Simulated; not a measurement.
# Mn3B4: a trial structure relaxed, part 2 of 3

Aim: relax Mn3B4 from this start, structure reported for this formula (Immm, No. 71), and see where it ends.

DFT PBE, scalar-relativistic, plane waves, PAW.

## 3. A loose first relaxation

Input file input.yaml:

```yaml
crystal:
  lattice:
    - [-1.48, 1.516, 6.43]
    - [1.48, -1.516, 6.43]
    - [1.48, 1.516, -6.43]
  atoms:
    - { symbol: Mn, position: [0.814, 0.814, 0.0], spin: 2.41 }
    - { symbol: Mn, position: [0.186, 0.186, 0.0], spin: 2.41 }
    - { symbol: Mn, position: [0.0, 0.5, 0.5], spin: 1.84 }
    - { symbol: B, position: [0.557, 0.057, 0.5] }
    - { symbol: B, position: [0.443, 0.943, 0.5] }
    - { symbol: B, position: [0.629, 0.629, 0.0] }
    - { symbol: B, position: [0.371, 0.371, 0.0] }
basis:
  ecutwfc: 420
kpoints:
  mp_grid: { grid: [8, 8, 8] }
hamiltonian:
  xc: pbe
scf:
  occupations: { method: gaussian, width: 0.1 }
  lower_state_search: "off"
output:
  forces: true
  stress: true
  eigenvalues: true
  populations: true
magnetization:
  spin_polarized: true
relax:
  adjacent_minimum: "off"
  f_tol: 0.04
  max_steps: 70
  cell: { stress_tol: 0.4 }
```

Launch:

```bash
> dft run input.yaml --threads 4 --pin off --max-ram 10240MiB --backend cpu --events-out ev --progress --plain --runs-dir out
```

The log of the run:

```text
Warning: RAYON_NUM_THREADS=4 ignored (pool sized by the plan → 4); use --threads N
basis.fft_grid_basis auto: the FFT boxes are laid along the combinations [[1, 0, 1], [0, 1, 1], [0, 0, 1]] of the cell's own vectors, 3.032, 2.960 and 6.770 Å long. The dense box has 24×20×48 points. Along the cell's own vectors, as sized, it would have 48×48×48, 4.80 times as many. Of the 8 symmetry operations that the crystal satisfies within crystal.symmetry.tolerance (time reversal apart; of a slab, those that keep its plane) the dense box along the cell's own vectors carries 8, and the one as laid loses 6 of those. basis.fft_grid_basis: typed keeps the cell's own vectors: state it where this run's energies or levels are differenced outside the engine with another run's, or held beside a run that keeps those vectors.
Engine: dft, x86_64-unknown-linux-gnu
Pseudopotentials: kind: paw
Pseudopotential: Mn, paw, valence charge 15, recommended cutoff 420 eV (normal), Mn.paw
Pseudopotential: B, paw, valence charge 3, recommended cutoff 420 eV (normal), B.paw
Functional definition: PBE
  parameter kappa = 0.804
  parameter beta = 0.06672455060314922
  exchange = pbe_x(kappa = kappa, mu = beta*pi^2/3)
  correlation = pbe_c(beta = beta)
Crystal: 7 atoms, lattice volume = 57.707 Å³
Basis set: ecut = 420 eV, 1097 PW (Γ), FFT grids on a1+a3, a2+a3, a3, exchange–correlation on 48×40×96 points (8 copies of the dense FFT grid, shifted against one another)
Bands: 39, of which v1, the nominal top of the filled ones, is band 29 counted from 1 (28 counted from 0)
Symmetry: 8 space group operations
Space group: Immm (ITA 71), of the structure as read, at distance tolerance 3.9e-5 Å
Magnetic group: BNS 71.533 (UNI 631), of the structure as read, at distance tolerance 3.9e-5 Å
k-points: 95 of 512
Non-local potential: Mn, projectors of the file, l = 0: 3, l = 1: 2, l = 2: 3, l = 3: 1
Non-local potential: B, projectors of the file, l = 0: 2, l = 1: 2, l = 2: 1
PAW form: soft (Blöchl's): semilocal exchange-correlation on the pseudo side does not see the compensation charge
PAW one-centre angular grid: Mn, 590 points (default); XC on 64 Gauss nodes
PAW one-centre angular grid: B, 110 points (default); XC on 64 Gauss nodes
Initial density: superposition of atomic densities (chi_scale 0.1, normalization cell)
Starting moments: Σ|m| = 6.66 μB on 3 of 7 sites
Initial wavefunctions: pseudopotential atomic-orbital guess
Functional: x = pbe(κ = 0.804, μ = 0.2195149727645171), c = pbe(β = 0.06672455060314922)
SCF iter   1: F=—  HF=-12324.535847 eV  |F-HF|=—  |Δ(HF+E_count)|=         —  Δρ=8.53e-2 (↑8.53e-2 ↓6.54e-2)  dr2=1.69e1  dr2_m=2.72e-1  M=5.763 μB ∫|m|=6.033 μB  β_m=0.30  ethr=3.10e-3  ⟨swp⟩=5.7  Hψ=27295  notcnv=0
preconditioner: auto → Kerker (q_TF=auto, 2.723 Å⁻¹)  [metal: Δε(μ)=0.001 eV  Ē_g=7.928 eV  σ=0.100 eV  W_gap=0.01  n_scr=20 (ndim 8)  ℏωp=28.1 eV  f_vac=0.000  D(μ)=5.86/eV (n_scr^D=76)]
spin=Collinear: Kerker preconditioning applied to the charge; magnetization (m = ρ↑ − ρ↓) channel mixes plain (no charge-response kernel on spin).
SCF iter   2: F=—  HF=-12322.353654 eV  |F-HF|=—  |Δ(HF+E_count)|=    2.18e0  Δρ=3.02e-2 (↑2.90e-2 ↓3.02e-2)  dr2=2.21e0  dr2_m=1.22e-1  M=6.098 μB ∫|m|=6.490 μB  β_m=1.00  ethr=3.10e-3  ⟨swp⟩=3.2  Hψ=15610  notcnv=0  defer=451
SCF iter   3: F=—  HF=-12322.092789 eV  |F-HF|=—  |Δ(HF+E_count)|=   2.61e-1  Δρ=2.16e-2 (↑2.16e-2 ↓1.92e-2)  dr2=1.47e0  dr2_m=1.05e-2  M=6.098 μB ∫|m|=6.660 μB  β_m=1.00  ethr=3.10e-3  ⟨swp⟩=2.0  Hψ=10352  notcnv=0  defer=451
SCF iter   4: F=—  HF=-12322.038051 eV  |F-HF|=—  |Δ(HF+E_count)|=   5.47e-2  Δρ=1.98e-2 (↑1.98e-2 ↓1.56e-2)  dr2=7.04e-1  dr2_m=6.71e-3  M=6.121 μB ∫|m|=6.733 μB  β_m=1.00  ethr=2.58e-3  ⟨swp⟩=2.1  Hψ=8568  notcnv=0  defer=451
SCF iter   5: F=—  HF=-12321.990882 eV  |F-HF|=—  |Δ(HF+E_count)|=   4.72e-2  Δρ=3.59e-3 (↑2.76e-3 ↓3.59e-3)  dr2=1.46e-2  dr2_m=6.25e-4  M=6.073 μB ∫|m|=6.700 μB  β_m=0.30  ethr=1.24e-3  ⟨swp⟩=2.9  Hψ=12660  notcnv=0  defer=452
SCF iter   6: F=—  HF=-12322.011854 eV  |F-HF|=—  |Δ(HF+E_count)|=   2.10e-2  Δρ=2.51e-3 (↑2.24e-3 ↓2.51e-3)  dr2=1.09e-2  dr2_m=3.81e-4  M=6.091 μB ∫|m|=6.716 μB  β_m=0.30  ethr=2.56e-5  ⟨swp⟩=2.5  Hψ=11970  notcnv=0  defer=452
Mixer restart at iter 6: flushing history
spin-set hold released at iteration 6 (site moments contracting): the magnetisation degrees of freedom join the quasi-Newton model from the next iteration; the mixer history was flushed
SCF iter   7: F=—  HF=-12322.024265 eV  |F-HF|=—  |Δ(HF+E_count)|=   1.24e-2  Δρ=2.06e-3 (↑2.06e-3 ↓1.76e-3)  dr2=5.60e-3  dr2_m=3.92e-4  M=6.102 μB ∫|m|=6.726 μB  β_m=0.61  ethr=1.92e-5  ⟨swp⟩=1.2  Hψ=7024  notcnv=0  defer=452
SCF iter   8: F=—  HF=-12322.040333 eV  |F-HF|=—  |Δ(HF+E_count)|=   1.61e-2  Δρ=5.83e-3 (↑5.83e-3 ↓5.32e-3)  dr2=1.03e-1  dr2_m=3.41e-4  M=6.118 μB ∫|m|=6.736 μB  β_m=0.35  ethr=9.83e-6  ⟨swp⟩=2.0  Hψ=13303  notcnv=0  defer=452  recentre
SCF iter   9: F=—  HF=-12322.036329 eV  |F-HF|=—  |Δ(HF+E_count)|=   4.00e-3  Δρ=1.07e-3 (↑1.07e-3 ↓8.39e-4)  dr2=8.27e-4  dr2_m=2.72e-4  M=6.123 μB ∫|m|=6.744 μB  β_m=0.65  ethr=9.83e-6  ⟨swp⟩=2.1  Hψ=13071  notcnv=0  defer=452
SCF iter  10: F=—  HF=-12322.038082 eV  |F-HF|=—  |Δ(HF+E_count)|=   1.75e-3  Δρ=6.07e-4 (↑5.01e-4 ↓6.07e-4)  dr2=6.39e-4  dr2_m=1.19e-5  M=6.138 μB ∫|m|=6.757 μB  β_m=0.56  ethr=1.45e-6  ⟨swp⟩=2.1  Hψ=12832  notcnv=0  defer=449
SCF iter  11: F=—  HF=-12322.038001 eV  |F-HF|=—  |Δ(HF+E_count)|=   8.01e-5  Δρ=1.17e-4 (↑1.14e-4 ↓1.17e-4)  dr2=1.25e-5  dr2_m=4.13e-6  M=6.140 μB ∫|m|=6.760 μB  β_m=0.78  ethr=1.12e-6  ⟨swp⟩=2.0  Hψ=8705  notcnv=0  defer=449
SCF iter  12: F=—  HF=-12322.037995 eV  |F-HF|=—  |Δ(HF+E_count)|=   6.25e-6  Δρ=8.48e-5 (↑8.48e-5 ↓8.21e-5)  dr2=8.28e-6  dr2_m=1.75e-6  M=6.140 μB ∫|m|=6.761 μB  β_m=0.89  ethr=2.19e-8  ⟨swp⟩=2.4  Hψ=11740  notcnv=0  defer=449
SCF iter  13: F=—  HF=-12322.037996 eV  |F-HF|=—  |Δ(HF+E_count)|=   3.51e-7  Δρ=2.55e-5 (↑1.21e-5 ↓2.55e-5)  dr2=3.66e-7  dr2_m=1.67e-7  M=6.141 μB ∫|m|=6.761 μB  β_m=0.94  ethr=1.45e-8  ⟨swp⟩=2.1  Hψ=8866  notcnv=0  defer=449
SCF iter  14: F=—  HF=-12322.037996 eV  |F-HF|=—  |Δ(HF+E_count)|=   1.73e-7  Δρ=1.86e-5 (↑1.86e-5 ↓1.08e-5)  dr2=3.69e-7  dr2_m=2.14e-8  M=6.141 μB ∫|m|=6.761 μB  β_m=0.97  ethr=1.75e-10  ⟨swp⟩=11.0  Hψ=34701  notcnv=0
SCF iter  15: F=-12322.037996 eV  HF=-12322.037996 eV  |F-HF|=2.02e-9  |Δ(HF+E_count)|=   4.65e-8  Δρ=2.67e-6 (↑1.55e-6 ↓2.67e-6)  dr2=4.28e-9  dr2_m=1.16e-9  M=6.141 μB ∫|m|=6.761 μB  ethr=1.75e-10  ⟨swp⟩=3.4  Hψ=26369  notcnv=0
SCF 1 converged in 15 iterations: F = -12322.037996 eV  dr2 = 4.28e-9
relax step   1: F+E_penalty+E_count = -12322.03799563 eV  Δ(F+E_penalty+E_count) = +0.000e0 eV  max|allowed force component| = 6.061e0 eV/Å  Δτ_max = 0.0000 Å  P = +1.547 GPa  Ω = 57.707 Å³  (15 SCF iters, dr2 threshold 1.00e-7 eV, accepted)
[... 23 lines left out ...]
relax step   2: F+E_penalty+E_count = -12322.74404247 eV  Δ(F+E_penalty+E_count) = -7.060e-1 eV  max|allowed force component| = 2.711e0 eV/Å  Δτ_max = 0.0781 Å  P = +0.415 GPa  Ω = 56.635 Å³  energy of the carried Pulay correction = +1.364e-3 eV  (13 SCF iters, dr2 threshold 7.00e-7 eV, accepted)
[... 20 lines left out ...]
relax step   3: F+E_penalty+E_count = -12322.99803799 eV  Δ(F+E_penalty+E_count) = -2.540e-1 eV  max|allowed force component| = 8.457e-1 eV/Å  Δτ_max = 0.0818 Å  P = +2.276 GPa  Ω = 55.548 Å³  energy of the carried Pulay correction = +2.771e-3 eV  (14 SCF iters, dr2 threshold 7.00e-7 eV, accepted)
[... 18 lines left out ...]
relax step   4: F+E_penalty+E_count = -12323.01861093 eV  Δ(F+E_penalty+E_count) = -2.057e-2 eV  max|allowed force component| = 1.391e-1 eV/Å  Δτ_max = 0.0286 Å  P = -2.216 GPa  Ω = 56.508 Å³  energy of the carried Pulay correction = +1.526e-3 eV  (11 SCF iters, dr2 threshold 7.00e-7 eV, accepted)
[... 16 lines left out ...]
relax step   5: F+E_penalty+E_count = -12323.02575128 eV  Δ(F+E_penalty+E_count) = -7.140e-3 eV  max|allowed force component| = 1.166e-2 eV/Å  Δτ_max = 0.0086 Å  P = +0.067 GPa  Ω = 55.969 Å³  energy of the carried Pulay correction = +2.223e-3 eV  (9 SCF iters, dr2 threshold 7.00e-7 eV, accepted)
[... 12 lines left out ...]
relax step   6: F+E_penalty+E_count = -12323.02375110 eV  Δ(F+E_penalty+E_count) = +2.000e-3 eV  max|allowed force component| = 1.193e-2 eV/Å  Δτ_max = 0.0000 Å  P = +0.040 GPa  Ω = 55.969 Å³  stress off target by 8.84e-2 GPa  SCF on the basis re-selected at this cell (its energy is not comparable with the rows above)  (6 SCF iters)
basis re-selected at this cell: Δ(F+E_penalty+E_count) = +2.000e-3 eV, ΔP = -0.027 GPa vs the last step (what re-selecting the basis moved, of the pressure what is left beyond the Pulay correction that the steps carried, after the strain that the cell walked since its last selection, with what the two solves' SCF thresholds leave and, on support functions, any second-order correction that the steps lacked; it is no measure of the basis error at this ecutwfc). The dense FFT grid was sized anew with the basis: this SCF ran on 20×20×45 points, the steps before it on 24×20×48, so part of this shift can come from that change (see relax.cell in the input reference). This SCF's stress stands 8.84e-2 GPa from its target on what of the cell is left free (relax.cell.stress_tol is 4.00e-1 GPa) and its largest allowed force component is 1.19e-2 eV/Å (relax.f_tol is 4.00e-2 eV/Å): within both
SCF converged after 6 iterations
Magnetization: 5.3639 μB (31.1820 up, 25.8180 down)
Absolute magnetization: 5.9192 μB (∫|ρ↑−ρ↓|, with the PAW one-centre terms)
Spin contamination: 0.0941 ħ² per cell (⟨S²⟩ above its minimum at these occupations)
Per-site moments (μB) at R_I (Å): [(1.7800048475893784, 0.8765767302398144), (1.780004847589377, 0.8765767302398136), (1.6806351613035635, 0.9333551356098682), (-0.023659405514028217, 0.7073841093512968), (-0.023659405514028144, 0.7073841093512968), (-0.05095008959195964, 0.7272744119149318), (-0.05095008959195979, 0.7272744119149323)]
Free energy (F): -12323.023751 eV
Harris-Foulkes:  -12323.023751 eV  (|F-HF|=1.01e-9)
Internal energy: -12323.003346 eV  (E = F + TS)
E sigma→0 (E₀):  -12323.013549 eV
Entropy (-TS):   -0.020405 eV (-2.915 meV/atom)
Fermi energy:    17.421451 eV
--- Per-component energies (eV) ---
  E_band       = -497.489005
  E_kinetic    = 1127.108952
  E_local      = -5677.966227  (includes V_loc(G=0)·N_el)
  E_nonlocal   = 763.946876
  E_hartree    = 2396.112044
  E_xc         = -477.581707
  E_vxc        = -600.038200  (∫ρ·V_xc dr)
  E_paw        = -4212.130245  (= ΣΔE_a)
  E_vpaw       = -902.769573  (= ΣTr[D̂ρ^β])
  E_aug_tail   = -0.000038  (compensation charges beyond the density's cutoff)
  E_ewald      = -6242.493001
  E_smearing   = -0.020405  (= −TS)
  E_closure    = 0.000000  (closes the sum)
  Σ components = -12323.023751   (vs F -12323.023751, Δ=0.00e0)
--- Forces (eV/Å), atoms counted from 1 ---
  atom   1  Mn     0.00000000     0.00000000    -0.01192931
  atom   2  Mn     0.00000000     0.00000000     0.01192931
  atom   3  Mn     0.00000000     0.00000000     0.00000000
  atom   4  B      0.00000000     0.00000000    -0.00696177
  atom   5  B      0.00000000     0.00000000     0.00696177
  atom   6  B      0.00000000     0.00000000     0.00558251
  atom   7  B      0.00000000     0.00000000    -0.00558251
  max |Σ_I F_I| component: 8.67e-19 eV/Å
--- Stress (GPa, compression-positive) ---
        0.006618       0.000000       0.000000
        0.000000       0.025043       0.000000
        0.000000       0.000000       0.088380
  P = ⅓ Tr σ = 0.0400 GPa (0.400 kbar)
--- Band table (eV; the first three rows and the last of 190) ---
  k-point 0 ↑: bands = ["-63.0588", "-62.8109", "-62.7663", "-31.8467", "-31.8190", "-31.7830", "-31.6298", "-31.5895", "-31.5593", "-31.4893", "-31.4892", "-31.4591", "3.1665", "5.7466", "7.6832", "11.9380", "12.9935", "13.2530", "13.5635", "13.5855", "13.6108", "13.6823", "14.0248", "14.3471", "15.8309", "15.8884", "16.0607", "16.1703", "16.4494", "16.8292", "17.8162", "17.8365", "18.1091", "19.1458", "19.5553", "20.7460", "22.8579", "24.3216", "24.8100"]
[... 3 lines left out ...]
--- Relaxed structure (5 steps of the walk, 5 accepted, 1 SCFs on fresh bases) ---
  F+E_penalty+E_count = -12323.02375110 eV   max|allowed force component| = 1.193e-2 eV/Å   (the final SCF, on the basis selected at the relaxed cell)
  cell:  # Å, volume = 55.9691 Å³
    - [-1.4772902819231846, 1.4839592115061568, 6.382644530888083]
    - [1.4772902819231846, -1.4839592115061568, 6.382644530888083]
    - [1.4772902819231846, 1.4839592115061568, -6.382644530888083]
  atoms:
    - { symbol: Mn, position: [0.8136744420403271, 0.8136744420403271, 4.737006886981598e-89] }
    - { symbol: Mn, position: [0.18632555795967284, 0.18632555795967284, 4.737006886981598e-89] }
    - { symbol: Mn, position: [-1.541633837793208e-19, 0.5, 0.5] }
    - { symbol: B, position: [0.5671692806886486, 0.06716928068864855, 0.49999999999999994] }
    - { symbol: B, position: [0.4328307193113516, 0.9328307193113515, 0.5] }
    - { symbol: B, position: [0.6425565144536703, 0.6425565144536703, -6.158108953076079e-88] }
    - { symbol: B, position: [0.3574434855463297, 0.3574434855463297, 3.7896055095852786e-88] }
--- Löwdin populations: 7 sites ---
  site symbol       q [e]    m [muB]
     0     Mn     14.3066     1.9708
     1     Mn     14.3066     1.9708
     2     Mn     14.1679     1.7867
     3      B      3.4372    -0.0481
     4      B      3.4372    -0.0481
     5      B      3.5533    -0.1235
     6      B      3.5533    -0.1235
  spilling = 0.004175 (of n_electrons = 57.000000)
```

Run time: 63 s. Hardware: 4 threads of Intel Xeon Platinum 8488C (Sapphire Rapids), shared host; peak memory 0.7 GiB.

Relaxation path:

| step | E - E(step 1) (eV/cell) | largest force component (eV/Å) | pressure (GPa) | volume (Å³) |
| --- | --- | --- | --- | --- |
| 1 | 0.0000 | 6.0613 | 1.55 | 57.71 |
| 2 | -0.7060 | 2.7113 | 0.42 | 56.63 |
| 3 | -0.9600 | 0.8457 | 2.28 | 55.55 |
| 4 | -0.9806 | 0.1391 | -2.22 | 56.51 |
| 5 | -0.9878 | 0.0117 | 0.07 | 55.97 |
| 6 | -0.9858 | 0.0119 | 0.04 | 55.97 |

Step 1 is the start. Step 6 repeats the geometry before it on a plane-wave basis chosen anew for that cell, so its energy need not be comparable with the rows above.

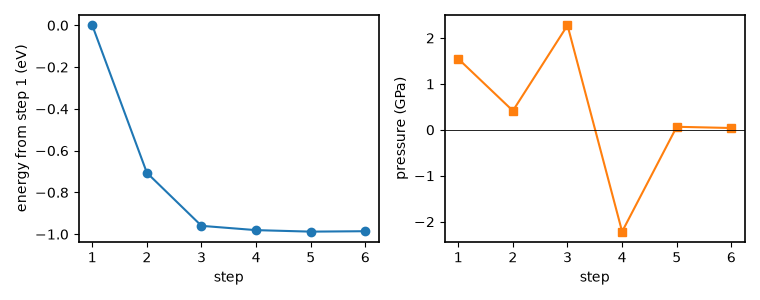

Energy and pressure along the relaxation.

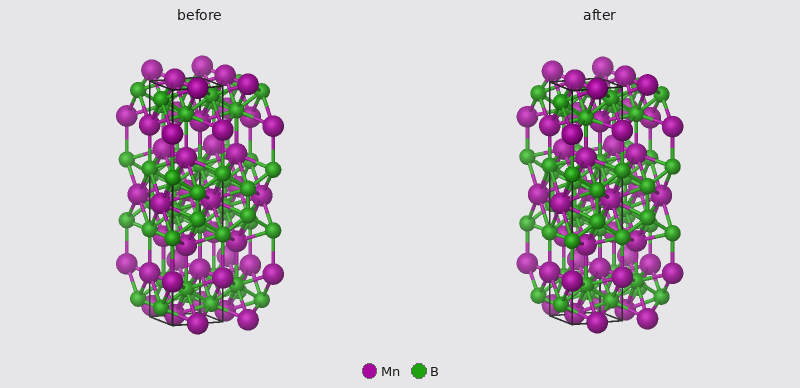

The structure before (left) and after (right) the relaxation, drawn at the same scale.

Lengths and angles in the start's conventional setting:

|  | before | after | change |
| --- | --- | --- | --- |
| a (Å) | 2.960 | 2.955 | -0.2 % |
| b (Å) | 3.032 | 2.968 | -2.1 % |
| c (Å) | 12.860 | 12.765 | -0.7 % |
| volume (Å³/atom) | 8.24 | 8.00 | -3.0 % |
| shortest distance (Å) | 1.466 | 1.715 | +17.0 % |
| space group (0.01 Å) | Immm | Immm | same |

Forces and stress were held to the start's 8 operations: a distortion of lower symmetry was not tested.

Per atom:

| atom | moment in the atom's sphere (μB) | Löwdin electrons |
| --- | --- | --- |
| Mn1 | 1.78 | 14.31 |
| Mn2 | 1.78 | 14.31 |
| Mn3 | 1.68 | 14.17 |
| B4 | -0.02 | 3.44 |
| B5 | -0.02 | 3.44 |
| B6 | -0.05 | 3.55 |
| B7 | -0.05 | 3.55 |

The Löwdin counts miss 0.24 of the 57 electrons, which the atomic orbitals do not span, so they are no charges.

(Continued in part 3 of 3.)
